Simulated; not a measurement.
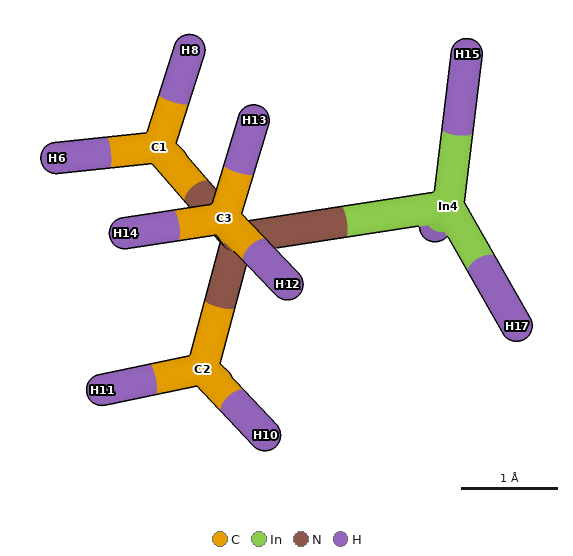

Fig. 1: The input geometry (stick view, seen at a tilt; atoms are numbered from 1 in the order of the input). Sticks mark near contacts. Bond lengths as drawn: C–H 1.09 to 1.10 Å, C–N 1.45 Å, H–In 1.69 Å and In–N 2.30 Å.

Run report: C3H12InN, geometry relaxation

- system: C3H12InN
- method: RKS PBE0-D4/def2-SVP

The geometry: GFN2-xTB start. Figures and captions count atoms from 1; the log counts them from 0 in places.

## The program's output
```
Functional definition: PBE0
  name "PBE0"
  cite "Adamo & Barone, J. Chem. Phys. 110, 6158 (1999) doi:10.1063/1.478522"
  cite "Perdew, Burke & Ernzerhof, Phys. Rev. Lett. 77, 3865 (1996) doi:10.1103/PhysRevLett.77.3865"
  parent pbe
  parameter a = 0.25
  parameter kappa = 0.804
  parameter beta = 0.06672455060314922
  exchange = (1 - a)*pbe_x(kappa = kappa, mu = beta*pi^2/3) + a*exact_x
  correlation = pbe_c(beta = beta)
these checks for a lower state are left out or cut short: stability, starts, cluster_reference, orbital_swaps, neighbouring_geometries, increment
1686 factors; integrals over basis functions are off by at most 3.2e-4 eV
mean field evaluation 1: about -9954.8281 eV, gradient 4.6e1 eV
mean field evaluation 2: about -9953.7066 eV, gradient 5.1e1 eV
mean field evaluation 4: about -9960.2528 eV, gradient 2.5e0 eV
mean field evaluation 8: about -9960.3066 eV, gradient 4.7e-2 eV
mean field evaluation 16: about -9960.3067 eV, gradient 5.9e-6 eV
mean field -9960.30665314 eV, -366.0345181646 hartree, gradient 5.9e-6 eV, S^2 0.000000; 0 other end points of the search recorded, 0 dependent functions left out
the calculation of the forces begins
reference -9960.30669247 eV, -366.0345196100 hartree; 29, 29 occupied and 113, 113 virtual orbitals, 1686 factors
relax step   1: F+E_penalty+E_count = -9960.65399820 eV  Δ(F+E_penalty+E_count) = +0.000e0 eV  max|allowed force component| = 6.869e-1 eV/Å  Δτ_max = 0.0000 Å  (14 SCF iters, accepted)
these checks for a lower state are left out or cut short: stability, starts, cluster_reference, orbital_swaps, neighbouring_geometries, increment
1686 factors; integrals over basis functions are off by at most 3.5e-4 eV
mean field -9960.40932917 eV, -366.0382914391 hartree, gradient 8.9e-7 eV, S^2 0.000000; 0 other end points of the search recorded, 0 dependent functions left out
the calculation of the forces begins
reference -9960.40936770 eV, -366.0382928549 hartree; 29, 29 occupied and 113, 113 virtual orbitals, 1686 factors
relax step   2: F+E_penalty+E_count = -9960.75181340 eV  Δ(F+E_penalty+E_count) = -9.782e-2 eV  max|allowed force component| = 2.536e-1 eV/Å  Δτ_max = 0.0937 Å  (18 SCF iters, accepted)
these checks for a lower state are left out or cut short: stability, starts, cluster_reference, orbital_swaps, neighbouring_geometries, increment
1686 factors; integrals over basis functions are off by at most 3.4e-4 eV
mean field -9960.41999238 eV, -366.0386833050 hartree, gradient 2.7e-6 eV, S^2 0.000000; 0 other end points of the search recorded, 0 dependent functions left out
the calculation of the forces begins
reference -9960.42003148 eV, -366.0386847416 hartree; 29, 29 occupied and 113, 113 virtual orbitals, 1686 factors
relax step   3: F+E_penalty+E_count = -9960.75975173 eV  Δ(F+E_penalty+E_count) = -7.938e-3 eV  max|allowed force component| = 1.818e-1 eV/Å  Δτ_max = 0.0870 Å  (19 SCF iters, accepted)
these checks for a lower state are left out or cut short: stability, starts, cluster_reference, orbital_swaps, neighbouring_geometries, increment
1686 factors; integrals over basis functions are off by at most 3.4e-4 eV
mean field evaluation 32: about -9960.3787 eV, gradient 2.0e0 eV
mean field -9960.42258262 eV, -366.0387784943 hartree, gradient 2.0e-6 eV, S^2 0.000000; 0 other end points of the search recorded, 0 dependent functions left out
the calculation of the forces begins
reference -9960.42262146 eV, -366.0387799217 hartree; 29, 29 occupied and 113, 113 virtual orbitals, 1686 factors
relax step   4: F+E_penalty+E_count = -9960.76478037 eV  Δ(F+E_penalty+E_count) = -5.029e-3 eV  max|allowed force component| = 2.651e-2 eV/Å  Δτ_max = 0.0505 Å  (19 SCF iters, accepted)
these checks for a lower state are left out or cut short: stability, starts, cluster_reference, orbital_swaps, neighbouring_geometries, increment
1686 factors; integrals over basis functions are off by at most 3.4e-4 eV
mean field -9960.42305762 eV, -366.0387959505 hartree, gradient 3.1e-6 eV, S^2 0.000000; 0 other end points of the search recorded, 0 dependent functions left out
the calculation of the forces begins
reference -9960.42309645 eV, -366.0387973773 hartree; 29, 29 occupied and 113, 113 virtual orbitals, 1686 factors
relax step   5: F+E_penalty+E_count = -9960.76498946 eV  Δ(F+E_penalty+E_count) = -2.091e-4 eV  max|allowed force component| = 1.978e-2 eV/Å  Δτ_max = 0.0175 Å  (12 SCF iters, accepted)
```

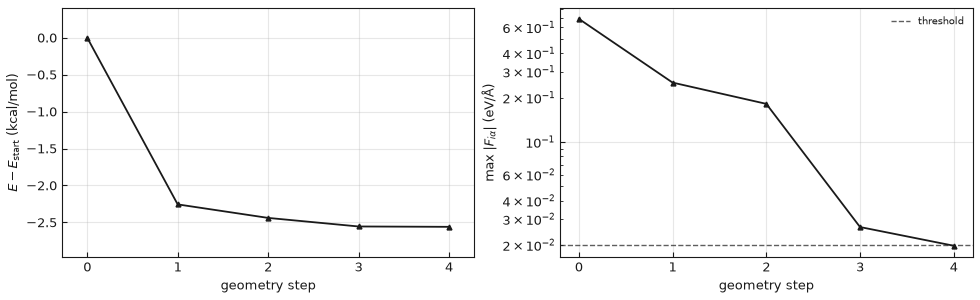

Fig. 2: Progress of the relaxation, step by step (the first geometry is step 0 here and step 1 in the log).

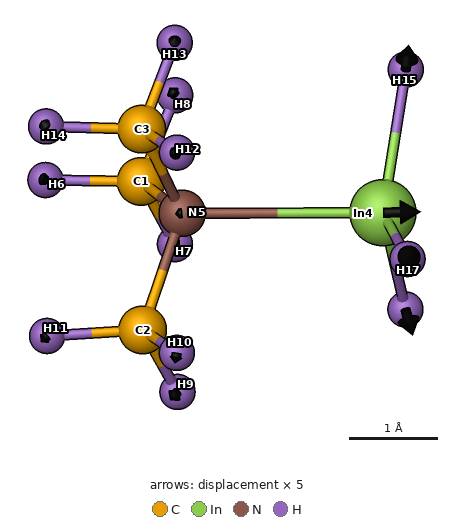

Fig. 3: The starting structure with the displacements as black arrows, magnified 5 times (ball-and-stick view, seen at a tilt). The two geometries are laid on each other by the best rigid fit. After 4 geometry steps the energy has fallen by 2.56 kcal/mol. Largest force component: 0.69 eV/Å at the start, 0.02 eV/Å at the end. In4 moves most after the best rigid fit: 0.088 Å. By element the largest moves are In 0.088 Å, H 0.073 Å, N 0.017 Å, C 0.014 Å. Among the contacts that change: In4–N5 2.301 → 2.406 Å, In4–H15 1.694 → 1.745 Å, C1–H6 1.097 → 1.107 Å, C1–H7 1.091 → 1.099 Å. Among the angles that change: N5–In4–H15 99.1° → 96.2°. (Atoms are counted from 1 in the order of the input.)

```
Total energy: -9960.76502828 eV, -366.0513631404 hartree
Atom 0 at     0.635303     1.226847     0.687572 Å, force     0.001395     0.002576    -0.007736 eV/Å
Atom 1 at    -1.394806    -0.063240     0.657338 Å, force    -0.002737     0.000306    -0.007812 eV/Å
Atom 2 at     0.737462    -1.176438     0.674046 Å, force     0.001369    -0.002297    -0.008003 eV/Å
Atom 3 at     0.023882     0.013809    -2.181345 Å, force    -0.000138    -0.000008     0.005096 eV/Å
Atom 4 at    -0.002398    -0.001503     0.224216 Å, force     0.000003    -0.000295     0.019785 eV/Å
Atom 5 at     0.655882     1.279367     1.793331 Å, force    -0.002552    -0.005390    -0.001495 eV/Å
Atom 6 at     0.087011     2.097394     0.301100 Å, force     0.001002     0.001914     0.000772 eV/Å
Atom 7 at     1.666907     1.273644     0.311271 Å, force     0.001573     0.001114     0.001150 eV/Å
Atom 8 at    -1.942920     0.806428     0.268439 Å, force    -0.001781     0.000969     0.001067 eV/Å
Atom 9 at    -1.865933    -0.973678     0.261130 Å, force    -0.002177     0.000140     0.000705 eV/Å
Atom 10 at    -1.474677    -0.070949     1.761628 Å, force     0.005843     0.000320    -0.001348 eV/Å
Atom 11 at     0.266612    -2.086021     0.275356 Å, force     0.000104    -0.001912     0.000972 eV/Å
Atom 12 at     1.769847    -1.129729     0.300091 Å, force     0.001028    -0.001845     0.000579 eV/Å
Atom 13 at     0.760122    -1.241188     1.779121 Å, force    -0.003151     0.004765    -0.001428 eV/Å
Atom 14 at     1.760798     0.033231    -2.352185 Å, force     0.000876     0.001556    -0.000707 eV/Å
Atom 15 at    -0.857321     1.508480    -2.371005 Å, force    -0.001785    -0.000202    -0.000849 eV/Å
Atom 16 at    -0.825770    -1.496463    -2.390093 Å, force     0.001127    -0.001713    -0.000748 eV/Å
Dipole moment:    -0.009952    -0.005854     0.913736 e Å
Checks for a lower state left out: stability, starts, cluster_reference, orbital_swaps, neighbouring_geometries, increment
```

## Trajectory as extended XYZ (Å, eV, eV/Å), 5 frames, from step=1 to step=5
```
17
Properties=species:S:1:pos:R:3:forces:R:3 step=1 energy=-9960.65400
C     0.6266    1.2189    0.6824    0.0336   0.0606  -0.2262
C    -1.3834   -0.0686    0.6522   -0.0639  -0.0072  -0.2259
C     0.7369   -1.1657    0.6730    0.0369  -0.0522  -0.2250
In    0.0216    0.0157   -2.0931    0.0118  -0.0099  -0.5509
N    -0.0010   -0.0032    0.2075   -0.0101   0.0058   0.6011
H     0.6475    1.2667    1.7784   -0.0014  -0.0057   0.2898
H     0.0749    2.0762    0.2927   -0.1006   0.2597  -0.0370
H     1.6471    1.2669    0.2977    0.2709   0.0689  -0.0295
H    -1.9264    0.7893    0.2512   -0.1947   0.2004  -0.0342
H    -1.8412   -0.9770    0.2566   -0.1731  -0.2152  -0.0402
H    -1.4597   -0.0693    1.7470    0.0010   0.0028   0.2851
H     0.2747   -2.0668    0.2658   -0.0757  -0.2692  -0.0374
H     1.7614   -1.1096    0.3009    0.2730  -0.0410  -0.0362
H     0.7500   -1.2260    1.7686   -0.0048  -0.0056   0.2885
H     1.6966    0.0053   -2.3458    0.6869  -0.0002  -0.0003
H    -0.8032    1.4716   -2.3537   -0.3445   0.6028  -0.0060
H    -0.8225   -1.4244   -2.3814   -0.3453  -0.5948  -0.0157
17
Properties=species:S:1:pos:R:3:forces:R:3 step=2 energy=-9960.75181
C     0.6310    1.2287    0.6822   -0.0376  -0.0704  -0.0923
C    -1.3939   -0.0674    0.6515    0.0809   0.0056  -0.0883
C     0.7409   -1.1730    0.6683   -0.0417   0.0683  -0.0813
In    0.0242    0.0122   -2.1847   -0.0024   0.0044   0.0539
N    -0.0023   -0.0011    0.2149    0.0009  -0.0035   0.0533
H     0.6506    1.2733    1.7847    0.0105   0.0197   0.1089
H     0.0798    2.0963    0.2987   -0.0362   0.0548  -0.0128
H     1.6597    1.2813    0.3041    0.0671   0.0004  -0.0103
H    -1.9455    0.7966    0.2600   -0.0335   0.0572  -0.0103
H    -1.8609   -0.9791    0.2589   -0.0294  -0.0591  -0.0134
H    -1.4668   -0.0713    1.7528   -0.0250  -0.0009   0.1070
H     0.2771   -2.0829    0.2672   -0.0333  -0.0590  -0.0126
H     1.7725   -1.1219    0.2984    0.0666   0.0038  -0.0132
H     0.7564   -1.2334    1.7701    0.0123  -0.0235   0.1087
H     1.7869    0.0064   -2.3261   -0.2536   0.0026  -0.0331
H    -0.8476    1.5431   -2.3366    0.1220  -0.2200  -0.0374
H    -0.8621   -1.5076   -2.3643    0.1323   0.2194  -0.0268
17
Properties=species:S:1:pos:R:3:forces:R:3 step=3 energy=-9960.75975
C     0.6317    1.2261    0.6982    0.0151   0.0306   0.0071
C    -1.3925   -0.0657    0.6678   -0.0340  -0.0022   0.0062
C     0.7384   -1.1730    0.6844    0.0186  -0.0284   0.0072
In    0.0242    0.0136   -2.2049   -0.0006   0.0003   0.0364
N    -0.0025   -0.0014    0.2331    0.0022   0.0010  -0.1818
H     0.6509    1.2720    1.8041    0.0049   0.0083   0.0175
H     0.0802    2.0980    0.3189    0.0149  -0.0084  -0.0125
H     1.6648    1.2770    0.3257   -0.0136   0.0065  -0.0103
H    -1.9448    0.8034    0.2828    0.0013  -0.0151  -0.0102
H    -1.8635   -0.9795    0.2785    0.0001   0.0170  -0.0124
H    -1.4661   -0.0716    1.7724   -0.0101  -0.0001   0.0175
H     0.2703   -2.0859    0.2893    0.0124   0.0086  -0.0099
H     1.7735   -1.1242    0.3177   -0.0144  -0.0086  -0.0128
H     0.7560   -1.2336    1.7896    0.0049  -0.0090   0.0178
H     1.7586    0.0177   -2.4008    0.0032   0.0016   0.0471
H    -0.8421    1.5138   -2.4183   -0.0041   0.0020   0.0461
H    -0.8370   -1.4865   -2.4384   -0.0007  -0.0043   0.0470
17
Properties=species:S:1:pos:R:3:forces:R:3 step=4 energy=-9960.76478
C     0.6326    1.2277    0.6856    0.0056   0.0119   0.0208
C    -1.3942   -0.0664    0.6555   -0.0134  -0.0013   0.0197
C     0.7399   -1.1748    0.6732    0.0070  -0.0107   0.0180
In    0.0235    0.0145   -2.1768    0.0008  -0.0018  -0.0265
N    -0.0022   -0.0020    0.2231   -0.0005   0.0019  -0.0107
H     0.6530    1.2781    1.7915    0.0015   0.0021  -0.0007
H     0.0818    2.0976    0.3012    0.0007  -0.0021  -0.0037
H     1.6642    1.2780    0.3099   -0.0006  -0.0021  -0.0029
H    -1.9452    0.8013    0.2663    0.0021   0.0004  -0.0026
H    -1.8637   -0.9789    0.2623    0.0016   0.0016  -0.0040
H    -1.4722   -0.0722    1.7600   -0.0024   0.0002  -0.0008
H     0.2724   -2.0863    0.2749   -0.0015   0.0016  -0.0031
H     1.7733   -1.1257    0.3022   -0.0020   0.0004  -0.0043
H     0.7600   -1.2381    1.7784    0.0010  -0.0020  -0.0009
H     1.7600    0.0168   -2.3510    0.0053   0.0027   0.0007
H    -0.8429    1.5173   -2.3679   -0.0043   0.0030   0.0007
H    -0.8404   -1.4870   -2.3885   -0.0009  -0.0058   0.0002
17
Properties=species:S:1:pos:R:3:forces:R:3 step=5 energy=-9960.76499
C     0.6353    1.2268    0.6876    0.0014   0.0026  -0.0077
C    -1.3948   -0.0632    0.6573   -0.0027   0.0003  -0.0078
C     0.7375   -1.1764    0.6740    0.0014  -0.0023  -0.0080
In    0.0239    0.0138   -2.1813   -0.0001   0.0000   0.0051
N    -0.0024   -0.0015    0.2242    0.0000  -0.0003   0.0198
H     0.6559    1.2794    1.7933   -0.0026  -0.0054  -0.0015
H     0.0870    2.0974    0.3011    0.0010   0.0019   0.0008
H     1.6669    1.2736    0.3113    0.0016   0.0011   0.0011
H    -1.9429    0.8064    0.2684   -0.0018   0.0010   0.0011
H    -1.8659   -0.9737    0.2611   -0.0022   0.0001   0.0007
H    -1.4747   -0.0709    1.7616    0.0058   0.0003  -0.0013
H     0.2666   -2.0860    0.2754    0.0001  -0.0019   0.0010
H     1.7698   -1.1297    0.3001    0.0010  -0.0018   0.0006
H     0.7601   -1.2412    1.7791   -0.0032   0.0048  -0.0014
H     1.7608    0.0332   -2.3522    0.0009   0.0016  -0.0007
H    -0.8573    1.5085   -2.3710   -0.0018  -0.0002  -0.0008
H    -0.8258   -1.4965   -2.3901    0.0011  -0.0017  -0.0007
```

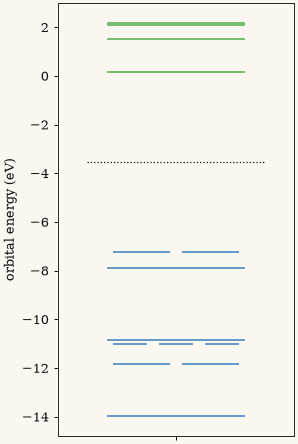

Fig. 4: Orbital energies near the frontier; the dotted line parts filled from empty levels, and levels within 0.02 eV of each other stand side by side. Highest filled −7.23 eV, lowest empty 0.16 eV, 7.39 eV apart.

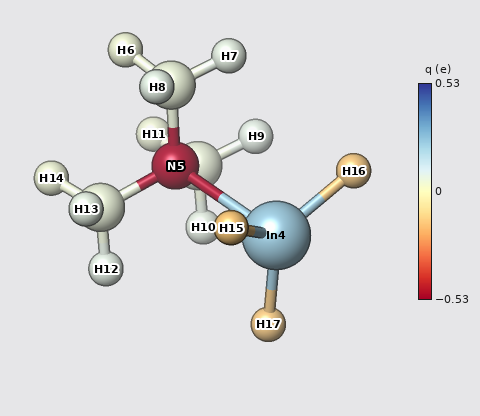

Fig. 5: Mulliken charges, as the colour of each atom (ball-and-stick view, seen at a tilt; atoms are numbered from 1 in the order of the input; Mulliken charges depend strongly on the basis). By element: C +0.05, In +0.24, N −0.51 and H −0.15 to +0.07 e.

This output came from the following input.

## Input
```yaml
crystal:
  periodic: [false, false, false]
  atoms:
    - {symbol: C, position_ang: [0.626640, 1.218900, 0.682350]}
    - {symbol: C, position_ang: [-1.383370, -0.068590, 0.652240]}
    - {symbol: C, position_ang: [0.736880, -1.165700, 0.673040]}
    - {symbol: In, position_ang: [0.021600, 0.015740, -2.093140]}
    - {symbol: N, position_ang: [-0.000980, -0.003230, 0.207530]}
    - {symbol: H, position_ang: [0.647520, 1.266660, 1.778410]}
    - {symbol: H, position_ang: [0.074890, 2.076170, 0.292650]}
    - {symbol: H, position_ang: [1.647100, 1.266860, 0.297670]}
    - {symbol: H, position_ang: [-1.926380, 0.789280, 0.251240]}
    - {symbol: H, position_ang: [-1.841230, -0.976980, 0.256630]}
    - {symbol: H, position_ang: [-1.459680, -0.069270, 1.747030]}
    - {symbol: H, position_ang: [0.274660, -2.066810, 0.265780]}
    - {symbol: H, position_ang: [1.761400, -1.109550, 0.300910]}
    - {symbol: H, position_ang: [0.750030, -1.225980, 1.768640]}
    - {symbol: H, position_ang: [1.696550, 0.005310, -2.345830]}
    - {symbol: H, position_ang: [-0.803160, 1.471600, -2.353750]}
    - {symbol: H, position_ang: [-0.822470, -1.424420, -2.381390]}
basis:
  gaussian: {orbitals: def2-SVP}
hamiltonian: {xc: pbe0, dispersion: d4}
scf: {lower_state_search: "off"}
output: {orbitals: {seedname: orbitals}}
relax: {f_tol: 0.02, max_steps: 100}
```

Launch command:
```bash
dft run in.yaml --threads 4 --pin off --events-out ev --progress --plain --max-ram 4787MiB
```

## Results in brief

| quantity | value |
| --- | --- |
| outcome | converged |
| total energy | −9960.7650 eV |
| mean-field energy | −9960.4231 eV |
| dispersion energy | −0.3419 eV |
| HOMO | −7.23 eV |
| LUMO | 0.16 eV |
| largest force (length of the vector) at the end | 0.020 eV/Å |
| dipole moment | 4.39 D |
| hardware | 4 threads of Arm Neoverse V2, 23 GiB of memory available, shared host |
| wall time | 13 s (CPU time 47 s) |
| peak memory | 0.39 GiB |
